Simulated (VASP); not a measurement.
# Magnetic order in a calculation of Pm

Pm (space group P6₃/mmc, No. 194). Collinear spins, PBE in VASP. Red arrows stand for moments up, blue ones for moments down; the arrows' direction in space is only a way to draw them. Thin lines mark a cell that repeats in the calculation.

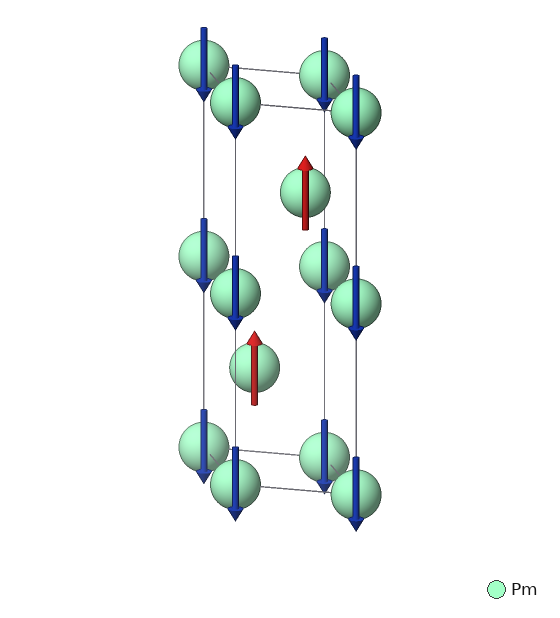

The Pm atoms carry 4.50 μB each, as VASP attributes them to the atoms. Counted once each, as many moments point up as down, so the order is antiferromagnetic; the picture shows some atoms more than once. Seen from any one Pm atom, all six Pm at 3.63 Å are antiparallel; all six Pm at 3.68 Å are parallel; all six Pm at 5.17 Å are antiparallel. Whether this order is the lowest in energy takes runs of other orders to tell.

Run time: 11 min on 1 MPI rank of Intel Xeon 6975P-C (Granite Rapids), shared host (VASP, SCF, PBE, spin-polarised, Pm, 4 atoms, k-mesh 6×6×2, cutoff 410 eV).
